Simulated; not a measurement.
**P_C (−1) in a 108-atom cell of SiC (P6_3mc)**

How does the lattice of SiC (P6_3mc) respond to P_C at charge −1, and which states lie at the filling edge? The model is a cell of 108 host atoms with 1 C taken out and 1 P put in.

Program: an electronic-structure code. Level of theory: plane-wave PAW DFT, r2SCAN; relaxation and single points of a defect supercell at fixed charge in a uniform background. Results are calculated unless marked as measured.

### Step 1. Set-up

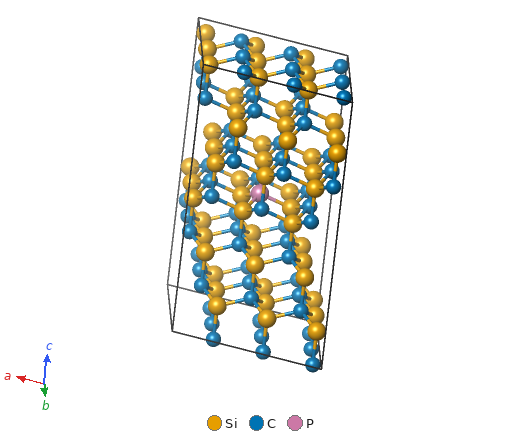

The starting structure, seen from a free direction (silicon orange, carbon blue, phosphorus pink). Bonds to atoms that aren't drawn are left out. Some periodic images of atoms are drawn too.

The cell holds 108 atoms: 54 Si, 53 C and 1 P. Cell: a = 9.236 Å, b = 9.236 Å, c = 15.108 Å, α = 90.0°, β = 90.0°, γ = 120.0°. It derives from SiC (space group P6_3mc). Nearest the centre at fractional (0.556, 0.444, 0.542): P59 at 0.00 Å, Si89 at 1.89 Å, Si53 at 1.89 Å, Si101 at 1.89 Å, Si51 at 1.89 Å, C23 at 3.08 Å, C47 at 3.08 Å, C11 at 3.08 Å. The cell carries charge −1.

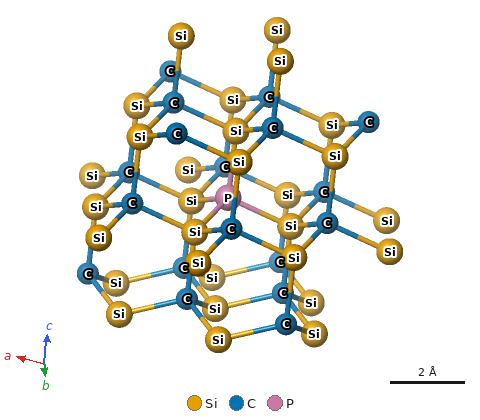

The atoms within 5 Å of the centre.

Screening for the image-charge correction: ε∞ = (7.09, 7.09, 7.35), ε0 = (10.43, 10.43, 10.95), computed on the host (DFPT, PBEsol, on the r2SCAN cell), and a cell off the functional's own equilibrium shifts the ionic part.

The cell's shortest repeat is 9.2 Å.

The total moment is held at 2 μB.

### Step 2. Relaxation, r2SCAN

Random displacements of about 0.05 Å break the site symmetry at the start, so that the relaxation can reach a distorted minimum if there is one. Forces are taken at one point at (¼, ¼, ¼). The cell holds 1 electron more than the neutral one, with a uniform background that keeps it neutral on the whole. The moment is locked at 2 μB to get this spin state; other moments, where tried, are runs of their own.

qm1_M2.relax/input.yaml reads:

```yaml
crystal:
  lattice:
    - [9.23599493, 0.0, 0.0]
    - [-4.61799746, 7.99860624, 0.0]
    - [0.0, 0.0, 15.1078644]
  atoms:
    - { symbol: Si, position: [0.11111111, 0.22222222, 0.8329854] }
    - { symbol: Si, position: [0.22222222, 0.11111111, 0.3329854] }
    - { symbol: Si, position: [0.22222222, 0.11111111, 0.66650102] }
[... 1 atom line left out ...]
    - { symbol: Si, position: [0.0, 0.0, 0.49972248] }
[... 3 atom lines left out ...]
    - { symbol: C, position: [0.11111111, 0.22222222, 0.70799668] }
[... 1 atom line left out ...]
    - { symbol: C, position: [0.22222222, 0.11111111, 0.54152848] }
[... 2 atom lines left out ...]
    - { symbol: Si, position: [0.22222222, 0.44444444, 0.3329854] }
    - { symbol: Si, position: [0.22222222, 0.44444444, 0.66650102] }
[... 1 atom line left out ...]
    - { symbol: Si, position: [0.0, 0.33333333, 0.49972248] }
[... 5 atom lines left out ...]
    - { symbol: C, position: [0.22222222, 0.44444444, 0.54152848] }
[... 5 atom lines left out ...]
    - { symbol: Si, position: [0.0, 0.66666667, 0.49972248] }
[... 2 atom lines left out ...]
    - { symbol: C, position: [0.0, 0.66666667, 0.37436694] }
[... 4 atom lines left out ...]
    - { symbol: Si, position: [0.44444444, 0.22222222, 0.8329854] }
    - { symbol: Si, position: [0.55555556, 0.11111111, 0.3329854] }
    - { symbol: Si, position: [0.55555556, 0.11111111, 0.66650102] }
[... 1 atom line left out ...]
    - { symbol: Si, position: [0.33333333, 0.0, 0.49972248] }
[... 2 atom lines left out ...]
    - { symbol: C, position: [0.33333333, 0.0, 0.37436694] }
    - { symbol: C, position: [0.44444444, 0.22222222, 0.70799668] }
[... 1 atom line left out ...]
    - { symbol: C, position: [0.55555556, 0.11111111, 0.54152848] }
[... 1 atom line left out ...]
    - { symbol: Si, position: [0.44444444, 0.55555556, 0.8329854] }
    - { symbol: Si, position: [0.55555556, 0.44444444, 0.3329854] }
    - { symbol: Si, position: [0.55555556, 0.44444444, 0.66650102] }
[... 1 atom line left out ...]
    - { symbol: Si, position: [0.33333333, 0.33333333, 0.49972248] }
[... 2 atom lines left out ...]
    - { symbol: C, position: [0.33333333, 0.33333333, 0.37436694] }
    - { symbol: C, position: [0.44444444, 0.55555556, 0.70799668] }
[... 1 atom line left out ...]
    - { symbol: P, position: [0.55555556, 0.44444444, 0.54152848] }
[... 2 atom lines left out ...]
    - { symbol: Si, position: [0.55555556, 0.77777778, 0.3329854] }
    - { symbol: Si, position: [0.55555556, 0.77777778, 0.66650102] }
[... 1 atom line left out ...]
    - { symbol: Si, position: [0.33333333, 0.66666667, 0.49972248] }
[... 2 atom lines left out ...]
    - { symbol: C, position: [0.33333333, 0.66666667, 0.37436694] }
[... 2 atom lines left out ...]
    - { symbol: C, position: [0.55555556, 0.77777778, 0.54152848] }
[... 5 atom lines left out ...]
    - { symbol: Si, position: [0.66666667, 0.0, 0.49972248] }
[... 3 atom lines left out ...]
    - { symbol: C, position: [0.77777778, 0.22222222, 0.70799668] }
[... 3 atom lines left out ...]
    - { symbol: Si, position: [0.77777778, 0.55555556, 0.8329854] }
    - { symbol: Si, position: [0.88888889, 0.44444444, 0.3329854] }
    - { symbol: Si, position: [0.88888889, 0.44444444, 0.66650102] }
[... 1 atom line left out ...]
    - { symbol: Si, position: [0.66666667, 0.33333333, 0.49972248] }
[... 2 atom lines left out ...]
    - { symbol: C, position: [0.66666667, 0.33333333, 0.37436694] }
    - { symbol: C, position: [0.77777778, 0.55555556, 0.70799668] }
[... 1 atom line left out ...]
    - { symbol: C, position: [0.88888889, 0.44444444, 0.54152848] }
[... 2 atom lines left out ...]
    - { symbol: Si, position: [0.88888889, 0.77777778, 0.3329854] }
    - { symbol: Si, position: [0.88888889, 0.77777778, 0.66650102] }
[... 1 atom line left out ...]
    - { symbol: Si, position: [0.66666667, 0.66666667, 0.49972248] }
[... 2 atom lines left out ...]
    - { symbol: C, position: [0.66666667, 0.66666667, 0.37436694] }
    - { symbol: C, position: [0.77777778, 0.88888889, 0.70799668] }
[... 1 atom line left out ...]
    - { symbol: C, position: [0.88888889, 0.77777778, 0.54152848] }
    - { symbol: C, position: [0.77777778, 0.88888889, 0.04152848] }
  host:
    repeats: [3, 3, 1]
    atoms:
      - { symbol: Si, position: [0.33333333, 0.66666667, 0.8329854] }
      - { symbol: Si, position: [0.66666667, 0.33333333, 0.3329854] }
      # ... 10 more atoms of the perfect host
total_charge: -1
basis:
  ecutwfc: 500
  xc_grid: 2
hamiltonian:
  xc: r2scan
  pseudopotentials: { kind: paw, paw: { folder: soft_1 } }
kpoints:
  mp_grid: { grid: [1, 1, 1], shift: [0.25, 0.25, 0.25] }
magnetization:
  spin_polarized: true
  initial_magnetization: 2
  spin_locking: { lock_magnetization: hard }
scf:
  occupations: { method: fixed }
  max_iter: 100
output:
  forces: true
  charged_corrections:
    epsilon: [7.09, 7.09, 7.35]
    static_epsilon: [10.43, 10.43, 10.95]
    defect_position: [0.555556, 0.444444, 0.541528]
relax:
  f_tol: 0.02
  max_steps: 80
  random_displacement: { amplitude: 0.05, seed: 3535 }
checkpoint:
  write: "../qm1_M2.relax.run"
  compress: false
  write_wavefunctions: true
  write_every: 100000
```

Started as:

```bash
> dft run input.yaml --threads 4 --pin off --max-ram 15073MiB --backend cpu --events-out ev --progress --plain --runs-dir out
```

Numbers of over 12 decimals in the logs are rounded to 6 here.

Output:

```text
[... repeated set-up lines and file paths are left out, and long positions are rounded to six places ...]
Warning: This run holds its total moment fixed (magnetization.spin_locking.lock_magnetization: hard) and mixes its density by anderson or broyden (scf.mixing.algorithm, typed or taken by auto). [...]
Engine: dft, x86_64-unknown-linux-gnu
Pseudopotentials: kind: paw
Pseudopotential: Si, paw, valence charge 4, recommended cutoff 500 eV (meta_gga), soft_1/Si.paw
Pseudopotential: C, paw, valence charge 4, recommended cutoff 500 eV (meta_gga), soft_1/C.paw
Pseudopotential: P, paw, valence charge 5, recommended cutoff 500 eV (meta_gga), soft_1/P.paw
Functional definition: r2SCAN
  parameter k0 = 0.174
  parameter k1 = 0.065
  parameter a1 = 4.9479
  exchange = r2scan_x(k0 = k0, k1 = k1, a1 = a1)
  correlation = r2scan_c
Crystal: 108 atoms, lattice volume = 1116.095 Å³
Basis set: ecut = 500 eV, 28399 PW (Γ), exchange–correlation on 144×144×240 points (8 copies of the dense FFT grid, shifted against one another)
Bands: 326, of which v1, the nominal top of the filled ones, is band 217 counted from 1 (216 counted from 0)
Symmetry: 1 space group operations
k-points: 1
Non-local potential: Si, projectors of the file, l = 0: 2, l = 1: 2, l = 2: 1
Non-local potential: C, projectors of the file, l = 0: 2, l = 1: 2, l = 2: 1
Non-local potential: P, projectors of the file, l = 0: 2, l = 1: 2, l = 2: 1
PAW form: soft (Blöchl's): semilocal exchange-correlation on the pseudo side does not see the compensation charge
PAW frozen core: Si, regenerated for the run's functional (the file was generated under x = pbe(κ = 0.804, μ = 0.219515), c = pbe(β = 0.066725))
PAW frozen core: C, regenerated for the run's functional (the file was generated under x = pbe(κ = 0.804, μ = 0.219515), c = pbe(β = 0.066725))
PAW frozen core: P, regenerated for the run's functional (the file was generated under x = pbe(κ = 0.804, μ = 0.219515), c = pbe(β = 0.066725))
PAW one-centre angular grid: Si, 302 points (default); XC on 160 Gauss nodes
PAW one-centre angular grid: C, 302 points (default); XC on 219 of its mesh's 2255 points in the sphere
PAW one-centre angular grid: P, 302 points (default); XC on 160 Gauss nodes
Initial density: superposition of atomic densities (chi_scale 0.1, normalization cell)
Starting moments: Σ|m| = 2 μB on 108 of 108 sites
Initial wavefunctions: pseudopotential atomic-orbital guess
Functional: x = r2scan, c = r2scan; τ floored in thin density (d = 2e-4 eV/Å³)
SCF iter   1: F=—  HF=-48689.816430 eV  |F-HF|=—  |Δ(HF+E_count)|=         —  Δρ=7.15e-2 (↑7.05e-2 ↓7.15e-2)  dr2=2.78e2  dr2_τ=7.35e0  dr2_m=3.10e-2  M=2.000 μB ∫|m|=2.001 μB  β_m=1.20  ethr=3.10e-3  ⟨swp⟩=6.0  Hψ=2240  notcnv=0  defer=212
preconditioner: auto → Resta (q_TF=auto, 2.331 Å⁻¹)  ε∞=3.8  [insulator: Δε(μ)=0.264 eV  Ē_g=13.729 eV  n_scr=244 (ndim 8)  ℏωp=23.2 eV  f_vac=0.000  ε∞_Penn≈3.8]
spin=Collinear: Resta preconditioning applied to the charge; magnetization (m = ρ↑ − ρ↓) channel mixes plain (no charge-response kernel on spin).
SCF iter   2: F=—  HF=-48635.740101 eV  |F-HF|=—  |Δ(HF+E_count)|=    5.41e1  Δρ=4.14e-2 (↑4.14e-2 ↓4.13e-2)  dr2=9.04e1  dr2_τ=3.84e-1  dr2_m=2.45e-3  M=2.000 μB ∫|m|=2.076 μB  β_m=1.20  ethr=3.10e-3  ⟨swp⟩=3.0  Hψ=1117  notcnv=0  defer=212  κ⁻¹=1.0e0(r=1)
SCF iter   3: F=—  HF=-48618.977452 eV  |F-HF|=—  |Δ(HF+E_count)|=    1.68e1  Δρ=1.58e-2 (↑1.58e-2 ↓1.58e-2)  dr2=7.91e0  dr2_τ=3.49e-2  dr2_m=5.63e-4  M=2.000 μB ∫|m|=2.141 μB  β_m=1.20  ethr=3.10e-3  ⟨swp⟩=3.0  Hψ=1005  notcnv=0  defer=212  κ⁻¹=6.3e-2(r=2)
SCF iter   4: F=—  HF=-48619.659983 eV  |F-HF|=—  |Δ(HF+E_count)|=   6.83e-1  Δρ=1.03e-2 (↑1.03e-2 ↓1.03e-2)  dr2=2.70e0  dr2_τ=1.44e-2  dr2_m=4.25e-4  M=2.000 μB ∫|m|=2.122 μB  β_m=1.20  ethr=1.82e-3  ⟨swp⟩=3.0  Hψ=928  notcnv=0  defer=214  κ⁻¹=4.1e-3(r=3)
SCF iter   5: F=—  HF=-48620.101682 eV  |F-HF|=—  |Δ(HF+E_count)|=   4.42e-1  Δρ=1.48e-3 (↑1.44e-3 ↓1.48e-3)  dr2=1.49e-1  dr2_τ=6.74e-4  dr2_m=1.53e-4  M=2.000 μB ∫|m|=2.097 μB  β_m=1.20  ethr=6.23e-4  ⟨swp⟩=3.5  Hψ=888  notcnv=0  defer=214  κ⁻¹=1.3e-4(r=4)
SCF iter   6: F=—  HF=-48620.106639 eV  |F-HF|=—  |Δ(HF+E_count)|=   4.96e-3  Δρ=7.51e-4 (↑7.51e-4 ↓6.39e-4)  dr2=3.57e-2  dr2_τ=2.30e-4  dr2_m=7.78e-4  M=2.000 μB ∫|m|=2.109 μB  β_m=1.20  ethr=3.42e-5  ⟨swp⟩=4.5  Hψ=1073  notcnv=0  defer=214  κ⁻¹=5.0e-5(r=5)
SCF iter   7: F=—  HF=-48620.109638 eV  |F-HF|=—  |Δ(HF+E_count)|=   3.00e-3  Δρ=5.49e-4 (↑5.49e-4 ↓5.16e-4)  dr2=1.13e-2  dr2_τ=5.56e-5  dr2_m=7.62e-5  M=2.000 μB ∫|m|=2.103 μB  β_m=1.20  ethr=8.23e-6  ⟨swp⟩=3.5  Hψ=887  notcnv=0  defer=214  κ⁻¹=1.6e-5(r=6)
SCF iter   8: F=—  HF=-48620.111135 eV  |F-HF|=—  |Δ(HF+E_count)|=   1.50e-3  Δρ=2.78e-4 (↑2.51e-4 ↓2.78e-4)  dr2=2.46e-3  dr2_τ=1.30e-5  dr2_m=3.46e-5  M=2.000 μB ∫|m|=2.102 μB  β_m=1.20  ethr=2.61e-6  ⟨swp⟩=4.0  Hψ=890  notcnv=0  defer=214  κ⁻¹=2.8e-6(r=7)
SCF iter   9: F=—  HF=-48620.111415 eV  |F-HF|=—  |Δ(HF+E_count)|=   2.80e-4  Δρ=1.12e-4 (↑1.12e-4 ↓1.10e-4)  dr2=5.32e-4  dr2_τ=2.00e-6  dr2_m=1.88e-6  M=2.000 μB ∫|m|=2.103 μB  β_m=1.20  ethr=5.66e-7  ⟨swp⟩=3.0  Hψ=1092  notcnv=0  defer=214  κ⁻¹=1.5e-6(r=8)
[...]
relax step   6: F+E_penalty+E_count = -48628.29554321 eV  Δ(F+E_penalty+E_count) = -1.742e-7 eV  max|allowed force component| = 1.432e-2 eV/Å  Δτ_max = 0.0000 Å  (3 SCF iters, accepted)
NSCF: frozen V_eff on 1 k-points
the band table was solved once a step of the walk had ended and its energy, with any forces and stress, was formed, with the checks that follow a solve (3526 applications of the Hamiltonian). They found nothing against the state; [...]
iter 1 solved again at ethr=1.79e-11 eV; its pass at ethr=3.10e-3 eV (dr2=7.79e-8 eV) is discarded
SCF iter   1: F=—  HF=-48628.295543 eV  |F-HF|=—  |Δ(HF+E_count)|=         —  Δρ=1.63e-6 (↑1.63e-6 ↓1.63e-6)  dr2=7.78e-8  dr2_τ=4.91e-10  dr2_m=1.77e-10  M=2.000 μB ∫|m|=2.103 μB  β_m=1.20  ethr=1.79e-11  ⟨swp⟩=1.0  Hψ=1810  notcnv=0
SCF iter   2: F=-48628.295543 eV  HF=-48628.295543 eV  |F-HF|=3.32e-8  |Δ(HF+E_count)|=   2.21e-8  Δρ=1.24e-6 (↑1.24e-6 ↓1.24e-6)  dr2=4.33e-8  dr2_τ=2.70e-10  dr2_m=2.22e-11  M=2.000 μB ∫|m|=2.103 μB  ethr=1.79e-11  ⟨swp⟩=2.5  Hψ=1095  notcnv=0
SCF 7 converged in 2 iterations: F = -48628.295543 eV  dr2 = 4.33e-8
NSCF: frozen V_eff on 1 k-points
the band table was solved once a step of the walk had ended and its energy, with any forces and stress, was formed, with the checks that follow a solve (2130 applications of the Hamiltonian). They found nothing against the state; [...]
SCF converged after 2 iterations
Stability not checked: this state was not tested for a lower state beside it, because the mixer in use, unlike msr1, does not test its closes by its own steps (another_mixer; see scf.mixing.algorithm and scf.lower_state_search)
Magnetization: 2.0000 μB (218.0000 up, 216.0000 down)
Absolute magnetization: 2.1078 μB (∫|ρ↑−ρ↓|, with the PAW one-centre terms)
Spin contamination: 0.0022 ħ² per cell (⟨S²⟩ above its minimum at these occupations)
Per-site moments (μB) at R_I (Å): [(0.00293526, 0.775596), (0.00303322, 0.771249), (0.00721852, 0.774491), [... 105 left out ...]
Free energy (F): -48628.295543 eV
Harris-Foulkes:  -48628.295543 eV  (|F-HF|=3.32e-8)
Internal energy: -48628.295543 eV  (E = F + TS)
E sigma→0 (E₀):  -48628.295543 eV
Fermi energy:    12.208175 (↑ 12.208175, ↓ 9.215161) eV
--- Per-component energies (eV) ---
  E_band       = 1411.423133
  E_kinetic    = 7233.457094
  E_local      = -5071.755358  (includes V_loc(G=0)·N_el)
  E_nonlocal   = 2396.915416
  E_hartree    = 1727.481863
  E_xc         = -5519.535520
  E_vxc        = -6392.622423  (∫ρ·V_xc dr)
  E_paw        = -33941.279489  (= ΣΔE_a)
  E_vpaw       = -506.916597  (= ΣTr[D̂ρ^β])
  E_aug_tail   = 0.000797  (compensation charges beyond the density's cutoff)
  E_vtau       = 297.380440  (kinetic-family band-sum trace: ∫τ·v_τ [+ j·A + Jᵃ·Aᵃ] dr)
  E_ewald      = -15448.049100
  E_core_change = -5.531245  (= ΣΔE_core)
  E_smearing   = -0.000000  (= −TS)
  E_closure    = 0.000000  (closes the sum)
  E_deformation_potential = -18.189690  (in the stress; not in F)
  Σ components = -48628.295543   (vs F -48628.295543, Δ=0.00e0)
--- Forces (eV/Å), atoms counted from 1 ---
  atom   1  Si     0.00245231     0.00113944    -0.00053896
  atom   2  Si    -0.00452098     0.00081838     0.00426057
  [... 8 atoms left out ...]
  atom  11  C      0.00274796     0.00353044     0.00125358
  [... 11 atoms left out ...]
  atom  23  C     -0.00106380     0.00035674     0.00085418
  [... 23 atoms left out ...]
  atom  47  C     -0.00203388     0.00555392    -0.00718456
  [... 3 atoms left out ...]
  atom  51  Si    -0.00136916    -0.00150683    -0.01473378
  [... 1 atom left out ...]
  atom  53  Si     0.00023142    -0.00673409    -0.00877466
  [... 5 atoms left out ...]
  atom  59  P      0.00251813    -0.00806746     0.00583496
  [... 11 atoms left out ...]
  atom  71  C     -0.00400979    -0.00068266     0.00049680
  [... 17 atoms left out ...]
  atom  89  Si     0.00016565     0.00221609    -0.00234269
  [... 11 atoms left out ...]
  atom 101  Si     0.00570233     0.01279273    -0.01010720
  [... 5 atoms left out ...]
  atom 107  C     -0.00239617    -0.00937992    -0.00107122
  [... 1 atom left out ...]
  max |Σ_I F_I| component: 4.43e-2 eV/Å
--- Charged-cell corrections in eV (Makov–Payne, q = -1.000 e, ε = [10.430, 10.430, 10.950]) ---
  F (periodic)     = -48628.295543  (uncorrected; the corrections below are reported, never added to it)
  E_corr1          = +0.166523  (monopole, q²α_M/2ε̄L, of the cell on which ε is isotropic)
  F Makov-Payne    = -48628.129021  (F + E_corr1; no measured alignment; for a localised charge, not one spread in a band: unchecked)
  no potential alignment in this run, which stands beside a crystal: run the host's input off dft write-host-input, and read the two finished runs by dft place-levels (neither reads a slab, a wire or a sheet, whose cell leaves a vacuum)
--- Band table (eV) ---
  k-point 0 ↑: bands = ["-6.4314", "-6.1417", "-5.9523", "-5.9280", [... 318 left out ...] "18.1929", "18.2064", "18.2311", "18.2564"]
  k-point 0 ↓: bands = ["-6.3974", "-6.1106", "-5.9175", "-5.8971", [... 318 left out ...] "18.2280", "18.2429", "18.2732", "18.2951"]
--- Relaxed structure (6 steps of the walk, 6 accepted, 0 SCFs on fresh bases) ---
  F+E_penalty+E_count = -48628.29554321 eV   max|allowed force component| = 1.432e-2 eV/Å
  atoms:
    - { symbol: Si, position: [0.112504, 0.220646, 0.833091] }
    - { symbol: Si, position: [0.219601, 0.110497, 0.330673] }
    [... 8 atoms left out ...]
    - { symbol: C, position: [0.218350, 0.106965, 0.541904] }
    [... 11 atoms left out ...]
    - { symbol: C, position: [0.218315, 0.445008, 0.541831] }
    [... 23 atoms left out ...]
    - { symbol: C, position: [0.554055, 0.107317, 0.541946] }
    [... 3 atoms left out ...]
    - { symbol: Si, position: [0.556273, 0.443910, 0.685387] }
    [... 1 atom left out ...]
    - { symbol: Si, position: [0.303250, 0.318923, 0.493888] }
    [... 5 atoms left out ...]
    - { symbol: P, position: [0.554296, 0.445045, 0.543080] }
    [... 11 atoms left out ...]
    - { symbol: C, position: [0.554344, 0.781006, 0.541881] }
    [... 17 atoms left out ...]
    - { symbol: Si, position: [0.679708, 0.319857, 0.494128] }
    [... 11 atoms left out ...]
    - { symbol: Si, position: [0.680561, 0.696177, 0.493914] }
    [... 5 atoms left out ...]
    - { symbol: C, position: [0.892464, 0.781049, 0.541917] }
    [... 1 atom left out ...]
```

Wall time 2.8 min (4 threads of Intel Xeon 6975P-C (Granite Rapids), shared host); peak memory 5.4 GiB; 11 min of CPU time.

Step by step:

```csv
step,energy less that of the first step (eV),largest force component (eV/Å)
1,0.0000,10.7222
2,-6.5734,2.6483
3,-8.0985,0.8109
4,-8.1791,0.1993
5,-8.1840,0.0144
6,-8.1840,0.0143
```

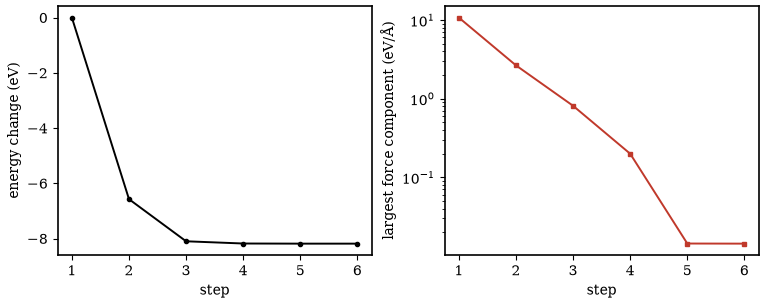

Energy and largest force along the relaxation.

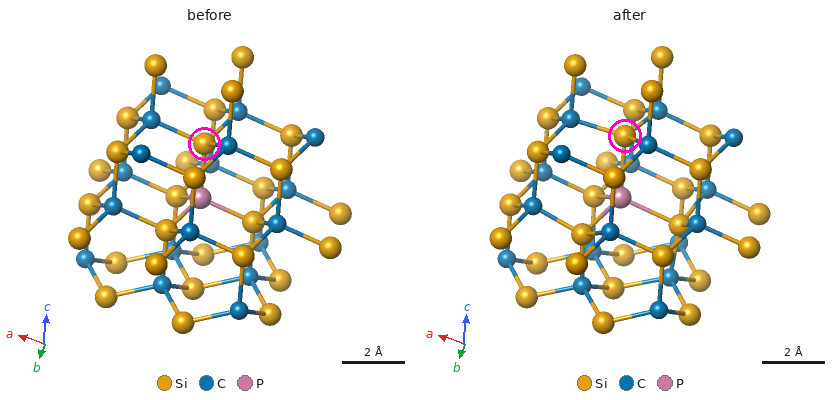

Before and after: the atoms that start within 5 Å of the centre. Si51, which moves most, is ringed if it is among them.

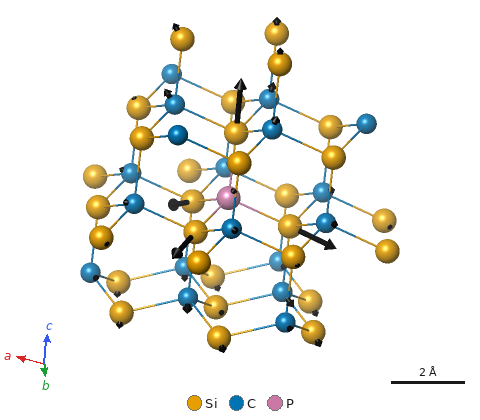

Displacements in the relaxation from the typed sites near the centre, exaggerated; the longest in the cell stands for 0.29 Å.

The atoms that moved most (Å, from the sites as typed, ahead of the random displacement):

```csv
atom,dx,dy,dz,length
Si51,0.008,-0.003,0.285,0.285
Si53,-0.212,-0.114,-0.088,0.256
Si101,-0.009,0.237,-0.088,0.253
Si89,0.182,-0.107,-0.085,0.227
C56,-0.051,0.000,-0.045,0.069
C104,-0.026,0.043,-0.045,0.068
C93,0.040,0.014,0.051,0.066
C45,0.009,-0.038,0.051,0.064
```

The largest force component ends at 0.0143 eV/Å, within the tolerance of 0.02 eV/Å. The energy fell by 8.18 eV, counted from the randomly displaced start.

Neighbours of P59 at the end:

```csv
atom,distance (Å)
Si89,2.137
Si53,2.141
Si101,2.142
Si51,2.150
C71,3.103
C23,3.103
C57,3.107
C11,3.113
C107,3.113
C47,3.118
C95,3.119
C45,3.128
C93,3.132
C92,3.148
C56,3.164
C104,3.166
```

(Continued in part 2 of 2.)

[Logs are printed without paths, hosts, clocks, repeated set-up lines and the standing remarks that a program may print on its own settings, such as how far it seeks lower states.]

[Hosts, paths, dates, database ids (printed as entryN), source tags and the programs' standing remarks are cut or masked in the printed files.]

[A defect's name tells the site on which it was built; relaxed atoms can leave that site.]

[For some hosts the program warned that the k-mesh of the response run may be too coarse for force constants and the static dielectric constant; such warnings are not shown here.]
